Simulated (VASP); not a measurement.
# Cu on the Al site in ScAl3, part 2 of 6

Wanted: what Cu on the Al site costs in ScAl3 and how the lattice relaxes round it. The start is a computed cell from the Materials Project.

VASP 6.6.1, plane waves and PAW; the level of theory is named at each step.

Still holding for the runs below: The k-mesh is coarse for a metal.

So far. Step 2 (Relaxing the host crystal): The run ended after 3 ionic steps, 0.035 eV below its first step, once forces and stress met EDIFFG = -0.02.

**3. The perfect supercell**

Level of this step: LDA; plane waves and PAW (Sc_sv, Al) (VASP).

System of this step: ScAl3. Symmetry: Pm-3m, No. 221, cubic system. Conventional cell: a = 4.030 Å, b = 4.030 Å, c = 4.030 Å, α = 90.00°, β = 90.00°, γ = 90.00°. Nearest to Sc lie 12 Al at 2.85 Å. Nearest to Al lie 8 Al at 2.85 Å and 4 Sc at 2.85 Å. Farther neighbours are not listed.

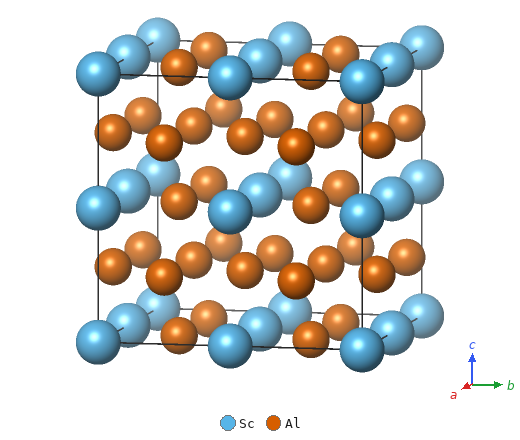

The cell of this step (scandium blue, aluminium orange). Some periodic images of atoms are drawn too.

The same cell, mesh and cutoff without the defect give the energy to subtract and, in a gapped host, the band edges to count from, so that most errors cancel.

Contents of INCAR:

```
SYSTEM = ScAl3
PREC = Normal
ENCUT = 300
EDIFF = 1E-05
NELM = 120
ISMEAR = 1
SIGMA = 0.2
LREAL = Auto
ALGO = Fast
GGA = CA
NBANDS = 104
LASPH = .TRUE.
LORBIT = 11
LWAVE = .FALSE.
LCHARG = .FALSE.
KPAR = 4
```

Contents of POSCAR:

```
ScAl3
1.0
    8.0601473408      0.0000000000      0.0000000000
    0.0000000000      8.0601473408      0.0000000000
    0.0000000000      0.0000000000      8.0601473408
Sc Al
8 24
Direct
    0.0000000000      0.0000000000      0.0000000000
    0.0000000000      0.0000000000      0.5000000000
    0.0000000000      0.5000000000      0.0000000000
    0.0000000000      0.5000000000      0.5000000000
    0.5000000000      0.0000000000      0.0000000000
    0.5000000000      0.0000000000      0.5000000000
    0.5000000000      0.5000000000      0.0000000000
    0.5000000000      0.5000000000      0.5000000000
    0.2500000000      0.2500000000      0.0000000000
    0.2500000000      0.2500000000      0.5000000000
    0.2500000000      0.7500000000      0.0000000000
    0.2500000000      0.7500000000      0.5000000000
    0.7500000000      0.2500000000      0.0000000000
    0.7500000000      0.2500000000      0.5000000000
    0.7500000000      0.7500000000      0.0000000000
    0.7500000000      0.7500000000      0.5000000000
    0.0000000000      0.2500000000      0.2500000000
    0.0000000000      0.2500000000      0.7500000000
    0.0000000000      0.7500000000      0.2500000000
    0.0000000000      0.7500000000      0.7500000000
    0.5000000000      0.2500000000      0.2500000000
    0.5000000000      0.2500000000      0.7500000000
    0.5000000000      0.7500000000      0.2500000000
    0.5000000000      0.7500000000      0.7500000000
    0.2500000000      0.0000000000      0.2500000000
    0.2500000000      0.0000000000      0.7500000000
    0.2500000000      0.5000000000      0.2500000000
    0.2500000000      0.5000000000      0.7500000000
    0.7500000000      0.0000000000      0.2500000000
    0.7500000000      0.0000000000      0.7500000000
    0.7500000000      0.5000000000      0.2500000000
    0.7500000000      0.5000000000      0.7500000000
```

Contents of KPOINTS:

```
Automatic mesh
0
Monkhorst-Pack
3 3 3
0 0 0
```

The projector-augmented-wave data sets are Sc_sv and Al (LDA family, release 64).

Launch:

```console
$ mpirun -np 4 vasp_std
```

Output:

```text
[banner, memory and clock lines left out]
running    4 mpi-ranks, on    1 nodes
 distrk:  each k-point on    1 cores,    4 groups
 distr:  one band on    1 cores,    1 groups

 POSCAR found type information on POSCAR ScAl
 POSCAR found :  2 types and      32 ions
 LDA part: xc-table for (Slater(with rela. corr.)+CA(PZ))
 , standard interpolation
 POSCAR, INCAR and KPOINTS ok, starting setup
 FFT: planning ... GRIDC
 FFT: planning ... GRID_SOFT
 FFT: planning ... GRID
 WAVECAR not read
 entering main loop
       N       E                     dE             d eps       ncg     rms          rms(c)
DAV:   1     0.148591746873E+04    0.14859E+04   -0.47588E+04  1008   0.929E+02
DAV:   2    -0.195515610226E+02   -0.15055E+04   -0.14713E+04  1152   0.526E+02
DAV:   3    -0.165635571577E+03   -0.14608E+03   -0.13625E+03  1384   0.173E+02
DAV:   4    -0.177497472145E+03   -0.11862E+02   -0.11427E+02  1376   0.437E+01
DAV:   5    -0.177900268144E+03   -0.40280E+00   -0.39277E+00  1376   0.107E+01    0.271E+01
RMM:   6    -0.169006480423E+03    0.88938E+01   -0.17277E+01   942   0.250E+01    0.808E+00
RMM:   7    -0.171676455167E+03   -0.26700E+01   -0.47272E+01  1252   0.152E+01    0.573E+00
RMM:   8    -0.170856956151E+03    0.81950E+00   -0.30213E+00  1093   0.795E+00    0.549E+00
RMM:   9    -0.170416229366E+03    0.44073E+00   -0.12546E+00  1166   0.327E+00    0.286E+00
RMM:  10    -0.170194461724E+03    0.22177E+00   -0.29542E+00  1172   0.650E+00    0.702E-01
RMM:  11    -0.170179819473E+03    0.14642E-01   -0.13150E-01  1137   0.214E+00    0.411E-01
RMM:  12    -0.170182637939E+03   -0.28185E-02   -0.41538E-02  1184   0.625E-01    0.233E-01
RMM:  13    -0.170182558596E+03    0.79342E-04   -0.77453E-03  1213   0.443E-01    0.181E-01
RMM:  14    -0.170182828802E+03   -0.27021E-03   -0.31732E-03  1240   0.150E-01    0.102E-01
RMM:  15    -0.170182898791E+03   -0.69990E-04   -0.62187E-04  1142   0.710E-02    0.469E-02
RMM:  16    -0.170182847236E+03    0.51555E-04   -0.26843E-04  1049   0.755E-02    0.236E-02
RMM:  17    -0.170182862634E+03   -0.15398E-04   -0.21898E-04  1001   0.502E-02    0.136E-02
RMM:  18    -0.170182860331E+03    0.23035E-05   -0.22356E-05   760   0.291E-02
   1 F= -.17018286E+03 E0= -.17017373E+03  d E =-.273890E-01
```

Elapsed: 54 s, on 4 MPI ranks of AMD EPYC 7R43, shared host; peak memory 0.74 GiB.

OUTCAR, selected parts (step 3):

```text
  LATTYP: Found a simple cubic cell.
 ALAT       =     8.0601473408

The static configuration has the point symmetry O_h .

 Found      4 irreducible k-points:

   k-points           NKPTS =      4   k-points in BZ     NKDIM =      4   number of bands    NBANDS=    104

   dimension x,y,z NGX =    36 NGY =   36 NGZ =   36
   dimension x,y,z NGXF=    72 NGYF=   72 NGZF=   72

   ENCUT  =  300.0 eV  22.05 Ry    4.70 a.u.  11.38 11.38 11.38*2*pi/ulx,y,z

   NELECT =     160.0000    total number of electrons

 E-fermi :   7.5828

 k-point     1 :       0.0000    0.0000    0.0000
  band No.  band energies     occupation
    ...
     74       6.8643      2.00000
     75       6.8643      2.00000
     76       6.8643      2.00000
     77       6.8643      2.00000
     78       6.8643      2.00000
     79       8.4744     -0.00000
     80       8.4744     -0.00000
     81       8.4745     -0.00000
     82       8.5093     -0.00000
     83       8.5443     -0.00000
    ...

 k-point     2 :       0.3333    0.0000    0.0000
  band No.  band energies     occupation
    ...
     75       6.4036      2.00000
     76       6.4352      2.00000
     77       6.5610      2.00000
     78       7.0890      2.00266
     79       7.0890      2.00266
     80       7.7210      0.08663
     81       7.7387      0.03080
     82       7.7387      0.03079
     83       8.3485     -0.00000
     84       8.3485     -0.00000
    ...

  Total       -0.2079183     -0.2079183     -0.2079183      0.0000000     -0.0000000      0.0000000
  in kB       -0.6361718     -0.6361718     -0.6361718      0.0000000     -0.0000000      0.0000000
  external PRESSURE =      -0.6361718 kB  Pullay stress =       0.0000000 kB

  energy-cutoff  :      300.00
  volume of cell :      523.64
      direct lattice vectors                 reciprocal lattice vectors
     8.060147341  0.000000000  0.000000000     0.124067211  0.000000000  0.000000000
     0.000000000  8.060147341  0.000000000     0.000000000  0.124067211  0.000000000
     0.000000000  0.000000000  8.060147341     0.000000000  0.000000000  0.124067211

 POSITION                                       TOTAL-FORCE (eV/Angst)
 -----------------------------------------------------------------------------------
      0.00000      0.00000      0.00000        -0.000000      0.000000      0.000000
      0.00000      0.00000      4.03007         0.000000      0.000000      0.000000
      0.00000      4.03007      0.00000        -0.000000     -0.000000     -0.000000
      0.00000      4.03007      4.03007        -0.000000     -0.000000     -0.000000
      4.03007      0.00000      0.00000         0.000000     -0.000000     -0.000000
      4.03007      0.00000      4.03007         0.000000      0.000000     -0.000000
      4.03007      4.03007      0.00000        -0.000000      0.000000      0.000000
      4.03007      4.03007      4.03007         0.000000     -0.000000      0.000000
      2.01504      2.01504      0.00000        -0.000000      0.000000     -0.000000
      2.01504      2.01504      4.03007        -0.000000     -0.000000     -0.000000
      2.01504      6.04511      0.00000         0.000000     -0.000000      0.000000
      2.01504      6.04511      4.03007         0.000000     -0.000000      0.000000
      6.04511      2.01504      0.00000         0.000000      0.000000      0.000000
      6.04511      2.01504      4.03007         0.000000      0.000000     -0.000000
      6.04511      6.04511      0.00000        -0.000000     -0.000000      0.000000
      6.04511      6.04511      4.03007         0.000000     -0.000000      0.000000
      0.00000      2.01504      2.01504        -0.000000      0.000000      0.000000
      0.00000      2.01504      6.04511        -0.000000      0.000000     -0.000000
      0.00000      6.04511      2.01504         0.000000     -0.000000      0.000000
      0.00000      6.04511      6.04511        -0.000000      0.000000     -0.000000
      4.03007      2.01504      2.01504         0.000000     -0.000000     -0.000000
      4.03007      2.01504      6.04511         0.000000      0.000000      0.000000
      4.03007      6.04511      2.01504        -0.000000      0.000000     -0.000000
      4.03007      6.04511      6.04511         0.000000      0.000000      0.000000
      2.01504      0.00000      2.01504        -0.000000     -0.000000      0.000000
      2.01504      0.00000      6.04511         0.000000     -0.000000     -0.000000
      2.01504      4.03007      2.01504        -0.000000     -0.000000     -0.000000
      2.01504      4.03007      6.04511        -0.000000      0.000000      0.000000
      6.04511      0.00000      2.01504         0.000000     -0.000000      0.000000
      6.04511      0.00000      6.04511         0.000000     -0.000000     -0.000000
      6.04511      4.03007      2.01504        -0.000000     -0.000000     -0.000000
      6.04511      4.03007      6.04511         0.000000     -0.000000      0.000000
 -----------------------------------------------------------------------------------
    total drift:                                0.000000      0.000000     -0.000000

  FREE ENERGIE OF THE ION-ELECTRON SYSTEM (eV)
  ---------------------------------------------------
  free  energy   TOTEN  =      -170.1828603307 eV

  energy  without entropy=     -170.1554713535  energy(sigma->0) =     -170.17373067

 total charge
# of ion       s       p       d       tot
------------------------------------------
    1        2.193   6.153   1.378   9.724
    2        2.193   6.153   1.378   9.724
    3        2.193   6.153   1.378   9.724
    4        2.193   6.153   1.378   9.724
    5        2.193   6.153   1.378   9.724
    6        2.193   6.153   1.378   9.724
    7        2.193   6.153   1.378   9.724
    8        2.193   6.153   1.378   9.724
    9        0.428   0.406   0.000   0.834
   10        0.428   0.406   0.000   0.834
   11        0.428   0.406   0.000   0.834
   12        0.428   0.406   0.000   0.834
   13        0.428   0.406   0.000   0.834
   14        0.428   0.406   0.000   0.834
   15        0.428   0.406   0.000   0.834
   16        0.428   0.406   0.000   0.834
   17        0.428   0.406   0.000   0.834
   18        0.428   0.406   0.000   0.834
   19        0.428   0.406   0.000   0.834
   20        0.428   0.406   0.000   0.834
   21        0.428   0.406   0.000   0.834
   22        0.428   0.406   0.000   0.834
   23        0.428   0.406   0.000   0.834
   24        0.428   0.406   0.000   0.834
   25        0.428   0.406   0.000   0.834
   26        0.428   0.406   0.000   0.834
   27        0.428   0.406   0.000   0.834
   28        0.428   0.406   0.000   0.834
   29        0.428   0.406   0.000   0.834
   30        0.428   0.406   0.000   0.834
   31        0.428   0.406   0.000   0.834
   32        0.428   0.406   0.000   0.834
--------------------------------------------------
tot         27.819  58.975  11.026  97.821

[... 1 part as in an earlier step ...]

[... 5 further parts left out ...]
```

This step gave:

```yaml
electronic_steps: 18
electrons: 160
free_energy_toten: -170.1829 eV
energy_at_zero_smearing: -170.1737 eV
```

The host is treated as a metal, as its relaxation found a gap under 0.3 eV or none, and only the neutral defect is run.

[end of part 2 of 6]

[Lines on the potential files, build, host, timing and source positions are cut from VASP's logs without a mark.]

[Logs are printed without paths, hosts, clocks, repeated set-up lines and the standing remarks that a program may print on its own settings, such as how far it seeks lower states.]

[Hosts, paths, dates, database ids (printed as entryN), source tags and the programs' standing remarks are cut or masked in the printed files.]

[Runs that stopped without an error message from VASP are left out.]

[In band tables of VASP the shares of atoms and orbitals are scaled to a sum of 1 inside the atoms' spheres.]
